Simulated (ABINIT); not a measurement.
## FeO: hubbard response calculation (part 1 of 4)

System: FeO (Fm-3m, 2 atoms in the cell).
Method: Kohn-Sham DFT of a periodic cell, PBE, DFT+U, JTH PAW PBE v2.0, spin-polarised (ABINIT 10.8.3).

The structure derives from an entry of the Crystallography Open Database.

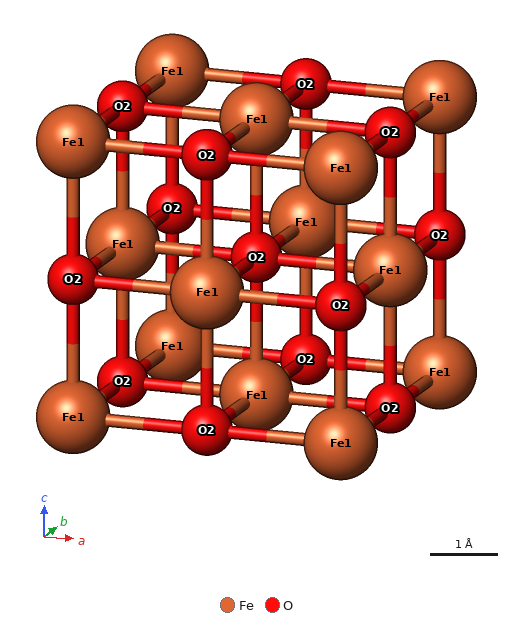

Figure 1. The structure (ball-and-stick view of the cell 4 times as large as that of the calculation, set on its symmetry axes, seen slightly off an axis; atoms are numbered from 1 in the order of the input). An atom can appear more than once, as a periodic image. Near neighbours in the periodic cell (some may lie outside the picture): Fe has 6 O at 2.16 Å; O has 6 Fe at 2.16 Å.

## Input
```
# Datasets
ndtset 3

# Pseudopotentials
pp_dirpath "./"
pseudos "Fe.GGA_PBE-JTH.xml, O.GGA_PBE-JTH.xml"

# Structure
acell 3*1.0 Angstrom
rprim
     0.0000000000     2.1554000000     2.1554000000
     2.1554000000     0.0000000000     2.1554000000
     2.1554000000     2.1554000000     0.0000000000
ntypat 2
znucl 26 8
natom 2
typat 1 2
xred
            0.0            0.0            0.0
            1/2            1/2            1/2

# Plane-wave basis
ecut 22.0
pawecutdg 44.0
pawxcdev 0

# k points
kptopt 2
ngkpt 6 6 6
nshiftk 1
shiftk 0.0 0.0 0.0

# Exchange and correlation
ixc 11

# Bands and occupations
nband 16
occopt 3
tsmear 0.00183747

# Spin
nsppol 2
spinat
     0.0000000000     0.0000000000     3.0000000000
     0.0000000000     0.0000000000     0.0000000000
nsym 1

# DFT+U
usepawu 1
lpawu 2 -1
upawu 4.0 0.0 eV
jpawu 0.0 0.0 eV
dmatpuopt 3

# SCF cycle
nstep 120
tolvrs 1.0e-9

# Output
prteig 0
prtebands 0
prtden 0
prtwf 0

# Linear response
irdwfk 1
macro_uj 1
pawujat 1
pawujv1 -0.1 eV
pawujv2 0.05 eV
pawujv3 0.1 eV
```

## File gs.abi
```
# Pseudopotentials
pp_dirpath "./"
pseudos "Fe.GGA_PBE-JTH.xml, O.GGA_PBE-JTH.xml"

# Structure
acell 3*1.0 Angstrom
rprim
     0.0000000000     2.1554000000     2.1554000000
     2.1554000000     0.0000000000     2.1554000000
     2.1554000000     2.1554000000     0.0000000000
ntypat 2
znucl 26 8
natom 2
typat 1 2
xred
            0.0            0.0            0.0
            1/2            1/2            1/2

# Plane-wave basis
ecut 22.0
pawecutdg 44.0
pawxcdev 0

# k points
kptopt 2
ngkpt 6 6 6
nshiftk 1
shiftk 0.0 0.0 0.0

# Exchange and correlation
ixc 11

# Bands and occupations
nband 16
occopt 3
tsmear 0.00183747

# Spin
nsppol 2
spinat
     0.0000000000     0.0000000000     3.0000000000
     0.0000000000     0.0000000000     0.0000000000
nsym 1

# DFT+U
usepawu 1
lpawu 2 -1
upawu 4.0 0.0 eV
jpawu 0.0 0.0 eV
dmatpuopt 3

# SCF cycle
nstep 120
tolvrs 1.0e-9

# Output
prteig 0
prtebands 0
prtden 0
```

Hardware: 1 thread of Arm Neoverse V1, 112 GiB of memory available, shared host.

Launched with:
```bash
abinit gs.abi > log 2>&1
ln -s gso_WFK runi_DS1_WFK
ln -s gso_WFK runi_DS2_WFK
ln -s gso_WFK runi_DS3_WFK
abinit run.abi > log 2>&1
lruj runo_DS1_LRUJ.nc runo_DS2_LRUJ.nc runo_DS3_LRUJ.nc > lruj.log 2>&1
```

## Log
```
.Version 10.8.3 of ABINIT
 DATASET    1 : space group P1 (#  1); Bravais aP (primitive triclinic)
================================================================================
 Values of the parameters that define the memory need for DATASET  1.
     intxc =       0    ionmov =       0      iscf =      17    lmnmax =      18
     lnmax =       6     mgfft =      27  mpssoang =       3    mqgrid =    3001
     natom =       2  nloc_mem =       2    nspden =       2   nspinor =       1
    nsppol =       2      nsym =       1    n1xccc =       1    ntypat =       2
    occopt =       3   xclevel =       2
       mpw =         680          nfft =       19683          nkpt =         112
 PAW method is used; the additional fine FFT grid is defined by:
   mgfftf=        36    nfftf =     46656
================================================================================
================================================================================

 DATASET    2 : space group P1 (#  1); Bravais aP (primitive triclinic)
================================================================================
 Values of the parameters that define the memory need for DATASET  2.
     intxc =       0    ionmov =       0      iscf =      17    lmnmax =      18
     lnmax =       6     mgfft =      27  mpssoang =       3    mqgrid =    3001
     natom =       2  nloc_mem =       2    nspden =       2   nspinor =       1
    nsppol =       2      nsym =       1    n1xccc =       1    ntypat =       2
    occopt =       3   xclevel =       2
       mpw =         680          nfft =       19683          nkpt =         112
 PAW method is used; the additional fine FFT grid is defined by:
   mgfftf=        36    nfftf =     46656
================================================================================
================================================================================

 DATASET    3 : space group P1 (#  1); Bravais aP (primitive triclinic)
================================================================================
 Values of the parameters that define the memory need for DATASET  3.
     intxc =       0    ionmov =       0      iscf =      17    lmnmax =      18
     lnmax =       6     mgfft =      27  mpssoang =       3    mqgrid =    3001
     natom =       2  nloc_mem =       2    nspden =       2   nspinor =       1
    nsppol =       2      nsym =       1    n1xccc =       1    ntypat =       2
    occopt =       3   xclevel =       2
       mpw =         680          nfft =       19683          nkpt =         112
 PAW method is used; the additional fine FFT grid is defined by:
   mgfftf=        36    nfftf =     46656
================================================================================
================================================================================

--------------------------------------------------------------------------------
------------- Echo of variables that govern the present computation ------------
--------------------------------------------------------------------------------
 -outvars: echo values of preprocessed input variables --------
            acell      1.8897261259E+00  1.8897261259E+00  1.8897261259E+00 Bohr
              amu      5.58470000E+01  1.59994000E+01
         atvshift1      -0.00367   -0.00367   -0.00367   -0.00367   -0.00367
                        -0.00367   -0.00367   -0.00367   -0.00367   -0.00367
                         0.00000    0.00000    0.00000    0.00000    0.00000
                         0.00000    0.00000    0.00000    0.00000    0.00000
         atvshift2       0.00184    0.00184    0.00184    0.00184    0.00184
                         0.00184    0.00184    0.00184    0.00184    0.00184
                         0.00000    0.00000    0.00000    0.00000    0.00000
                         0.00000    0.00000    0.00000    0.00000    0.00000
         atvshift3       0.00367    0.00367    0.00367    0.00367    0.00367
                         0.00367    0.00367    0.00367    0.00367    0.00367
                         0.00000    0.00000    0.00000    0.00000    0.00000
                         0.00000    0.00000    0.00000    0.00000    0.00000
           diemix      4.50000000E-01
        dmatpuopt           3
             ecut      2.20000000E+01 Hartree
           irdwfk           1
                       outvar_i_n : Printing only first  50 k-points.
              ixc          11
           jdtset        1    2    3
                       outvar_i_n : Printing only first  50 k-points.
           kptopt           2
         kptrlatt        6    0    0      0    6    0      0    0    6
          kptrlen      3.45615327E+01
            lpawu           2      -1
         macro_uj        1
            natom           2
            nband          16
        natvshift        5
           ndtset           3
            ngfft          27      27      27
          ngfftdg          36      36      36
             nkpt         112
           nspden           2
           nsppol           2
            nstep         120
             nsym           1
           ntypat           2
                       prtocc : prtvol=0, do not print more k-points.
                       1.000000  1.000000  1.000000  1.000000  1.000000  1.000000
                       1.000000  1.000000  1.000000  1.000000  1.000000  0.000000
                       0.000000  0.000000  0.000000  0.000000
                       1.000000  1.000000  1.000000  1.000000  1.000000  1.000000
                       1.000000  1.000000  1.000000  1.000000  1.000000  0.000000
                       0.000000  0.000000  0.000000  0.000000
                       1.000000  1.000000  1.000000  1.000000  1.000000  1.000000
                       1.000000  1.000000  1.000000  1.000000  1.000000  0.000000
                       0.000000  0.000000  0.000000  0.000000
                       1.000000  1.000000  1.000000  1.000000  1.000000  1.000000
                       1.000000  1.000000  1.000000  1.000000  1.000000  0.000000
                       0.000000  0.000000  0.000000  0.000000
                       1.000000  1.000000  1.000000  1.000000  1.000000  1.000000
                       1.000000  1.000000  1.000000  1.000000  1.000000  0.000000
                       0.000000  0.000000  0.000000  0.000000
                       1.000000  1.000000  1.000000  1.000000  1.000000  1.000000
                       1.000000  1.000000  1.000000  1.000000  1.000000  0.000000
                       0.000000  0.000000  0.000000  0.000000
                       1.000000  1.000000  1.000000  1.000000  1.000000  1.000000
                       1.000000  1.000000  1.000000  1.000000  1.000000  0.000000
                       0.000000  0.000000  0.000000  0.000000
                       1.000000  1.000000  1.000000  1.000000  1.000000  1.000000
                       1.000000  1.000000  1.000000  1.000000  1.000000  0.000000
                       0.000000  0.000000  0.000000  0.000000
                       1.000000  1.000000  1.000000  1.000000  1.000000  1.000000
                       1.000000  1.000000  1.000000  1.000000  1.000000  0.000000
                       0.000000  0.000000  0.000000  0.000000
                       1.000000  1.000000  1.000000  1.000000  1.000000  1.000000
                       1.000000  1.000000  1.000000  1.000000  1.000000  0.000000
                       0.000000  0.000000  0.000000  0.000000
                       1.000000  1.000000  1.000000  1.000000  1.000000  1.000000
                       1.000000  1.000000  1.000000  1.000000  1.000000  0.000000
                       0.000000  0.000000  0.000000  0.000000
                       1.000000  1.000000  1.000000  1.000000  1.000000  1.000000
                       1.000000  1.000000  1.000000  1.000000  1.000000  0.000000
                       0.000000  0.000000  0.000000  0.000000
                       1.000000  1.000000  1.000000  1.000000  1.000000  1.000000
                       1.000000  1.000000  1.000000  1.000000  1.000000  0.000000
                       0.000000  0.000000  0.000000  0.000000
                       1.000000  1.000000  1.000000  1.000000  1.000000  1.000000
                       1.000000  1.000000  1.000000  1.000000  1.000000  0.000000
                       0.000000  0.000000  0.000000  0.000000
                       1.000000  1.000000  1.000000  1.000000  1.000000  1.000000
                       1.000000  1.000000  1.000000  1.000000  1.000000  0.000000
                       0.000000  0.000000  0.000000  0.000000
                       1.000000  1.000000  1.000000  1.000000  1.000000  1.000000
                       1.000000  1.000000  1.000000  1.000000  1.000000  0.000000
                       0.000000  0.000000  0.000000  0.000000
                       1.000000  1.000000  1.000000  1.000000  1.000000  1.000000
                       1.000000  1.000000  1.000000  1.000000  1.000000  0.000000
                       0.000000  0.000000  0.000000  0.000000
                       1.000000  1.000000  1.000000  1.000000  1.000000  1.000000
                       1.000000  1.000000  1.000000  1.000000  1.000000  0.000000
                       0.000000  0.000000  0.000000  0.000000
                       1.000000  1.000000  1.000000  1.000000  1.000000  1.000000
                       1.000000  1.000000  1.000000  1.000000  1.000000  0.000000
                       0.000000  0.000000  0.000000  0.000000
                       1.000000  1.000000  1.000000  1.000000  1.000000  1.000000
                       1.000000  1.000000  1.000000  1.000000  1.000000  0.000000
                       0.000000  0.000000  0.000000  0.000000
                       1.000000  1.000000  1.000000  1.000000  1.000000  1.000000
                       1.000000  1.000000  1.000000  1.000000  1.000000  0.000000
                       0.000000  0.000000  0.000000  0.000000
                       1.000000  1.000000  1.000000  1.000000  1.000000  1.000000
                       1.000000  1.000000  1.000000  1.000000  1.000000  0.000000
                       0.000000  0.000000  0.000000  0.000000
                       1.000000  1.000000  1.000000  1.000000  1.000000  1.000000
                       1.000000  1.000000  1.000000  1.000000  1.000000  0.000000
                       0.000000  0.000000  0.000000  0.000000
                       1.000000  1.000000  1.000000  1.000000  1.000000  1.000000
                       1.000000  1.000000  1.000000  1.000000  1.000000  0.000000
                       0.000000  0.000000  0.000000  0.000000
                       1.000000  1.000000  1.000000  1.000000  1.000000  1.000000
                       1.000000  1.000000  1.000000  1.000000  1.000000  0.000000
                       0.000000  0.000000  0.000000  0.000000
                       1.000000  1.000000  1.000000  1.000000  1.000000  1.000000
                       1.000000  1.000000  1.000000  1.000000  1.000000  0.000000
                       0.000000  0.000000  0.000000  0.000000
                       1.000000  1.000000  1.000000  1.000000  1.000000  1.000000
                       1.000000  1.000000  1.000000  1.000000  1.000000  0.000000
                       0.000000  0.000000  0.000000  0.000000
                       1.000000  1.000000  1.000000  1.000000  1.000000  1.000000
                       1.000000  1.000000  1.000000  1.000000  1.000000  0.000000
                       0.000000  0.000000  0.000000  0.000000
                       1.000000  1.000000  1.000000  1.000000  1.000000  1.000000
                       1.000000  1.000000  1.000000  1.000000  1.000000  0.000000
                       0.000000  0.000000  0.000000  0.000000
                       1.000000  1.000000  1.000000  1.000000  1.000000  1.000000
                       1.000000  1.000000  1.000000  1.000000  1.000000  0.000000
                       0.000000  0.000000  0.000000  0.000000
                       1.000000  1.000000  1.000000  1.000000  1.000000  1.000000
                       1.000000  1.000000  1.000000  1.000000  1.000000  0.000000
                       0.000000  0.000000  0.000000  0.000000
                       1.000000  1.000000  1.000000  1.000000  1.000000  1.000000
                       1.000000  1.000000  1.000000  1.000000  1.000000  0.000000
                       0.000000  0.000000  0.000000  0.000000
                       1.000000  1.000000  1.000000  1.000000  1.000000  1.000000
                       1.000000  1.000000  1.000000  1.000000  1.000000  0.000000
                       0.000000  0.000000  0.000000  0.000000
                       1.000000  1.000000  1.000000  1.000000  1.000000  1.000000
                       1.000000  1.000000  1.000000  1.000000  1.000000  0.000000
                       0.000000  0.000000  0.000000  0.000000
                       1.000000  1.000000  1.000000  1.000000  1.000000  1.000000
                       1.000000  1.000000  1.000000  1.000000  1.000000  0.000000
                       0.000000  0.000000  0.000000  0.000000
                       1.000000  1.000000  1.000000  1.000000  1.000000  1.000000
                       1.000000  1.000000  1.000000  1.000000  1.000000  0.000000
                       0.000000  0.000000  0.000000  0.000000
                       1.000000  1.000000  1.000000  1.000000  1.000000  1.000000
                       1.000000  1.000000  1.000000  1.000000  1.000000  0.000000
                       0.000000  0.000000  0.000000  0.000000
                       1.000000  1.000000  1.000000  1.000000  1.000000  1.000000
                       1.000000  1.000000  1.000000  1.000000  1.000000  0.000000
                       0.000000  0.000000  0.000000  0.000000
                       1.000000  1.000000  1.000000  1.000000  1.000000  1.000000
                       1.000000  1.000000  1.000000  1.000000  1.000000  0.000000
                       0.000000  0.000000  0.000000  0.000000
                       1.000000  1.000000  1.000000  1.000000  1.000000  1.000000
                       1.000000  1.000000  1.000000  1.000000  1.000000  0.000000
                       0.000000  0.000000  0.000000  0.000000
                       1.000000  1.000000  1.000000  1.000000  1.000000  1.000000
                       1.000000  1.000000  1.000000  1.000000  1.000000  0.000000
                       0.000000  0.000000  0.000000  0.000000
                       1.000000  1.000000  1.000000  1.000000  1.000000  1.000000
                       1.000000  1.000000  1.000000  1.000000  1.000000  0.000000
                       0.000000  0.000000  0.000000  0.000000
                       1.000000  1.000000  1.000000  1.000000  1.000000  1.000000
                       1.000000  1.000000  1.000000  1.000000  1.000000  0.000000
                       0.000000  0.000000  0.000000  0.000000
                       1.000000  1.000000  1.000000  1.000000  1.000000  1.000000
                       1.000000  1.000000  1.000000  1.000000  1.000000  0.000000
                       0.000000  0.000000  0.000000  0.000000
                       1.000000  1.000000  1.000000  1.000000  1.000000  1.000000
                       1.000000  1.000000  1.000000  1.000000  1.000000  0.000000
                       0.000000  0.000000  0.000000  0.000000
                       1.000000  1.000000  1.000000  1.000000  1.000000  1.000000
                       1.000000  1.000000  1.000000  1.000000  1.000000  0.000000
                       0.000000  0.000000  0.000000  0.000000
                       1.000000  1.000000  1.000000  1.000000  1.000000  1.000000
                       1.000000  1.000000  1.000000  1.000000  1.000000  0.000000
                       0.000000  0.000000  0.000000  0.000000
                       1.000000  1.000000  1.000000  1.000000  1.000000  1.000000
                       1.000000  1.000000  1.000000  1.000000  1.000000  0.000000
                       0.000000  0.000000  0.000000  0.000000
                       1.000000  1.000000  1.000000  1.000000  1.000000  1.000000
                       1.000000  1.000000  1.000000  1.000000  1.000000  0.000000
                       0.000000  0.000000  0.000000  0.000000
                       1.000000  1.000000  1.000000  1.000000  1.000000  1.000000
                       1.000000  1.000000  1.000000  1.000000  1.000000  0.000000
                       0.000000  0.000000  0.000000  0.000000
                       prtocc : prtvol=0, do not print more k-points.
           occopt           3
        pawecutdg      4.40000000E+01 Hartree
           pawujv1    -3.6749322176E-03 Hartree
           pawujv2     1.8374661088E-03 Hartree
           pawujv3     3.6749322176E-03 Hartree
         pawxcdev           0
           prtden           0
        prtebands           0
           prteig           0
            prtwf           0
            rprim      0.0000000000E+00  2.1554000000E+00  2.1554000000E+00
                       2.1554000000E+00  0.0000000000E+00  2.1554000000E+00
                       2.1554000000E+00  2.1554000000E+00  0.0000000000E+00
          spgroup           1
           spinat      0.0000000000E+00  0.0000000000E+00  3.0000000000E+00
```

The ABINIT run behind this (2 atoms in its input) took 17 min (wall time) on one thread of Arm Neoverse V1. The machine was shared, so the time is rough.
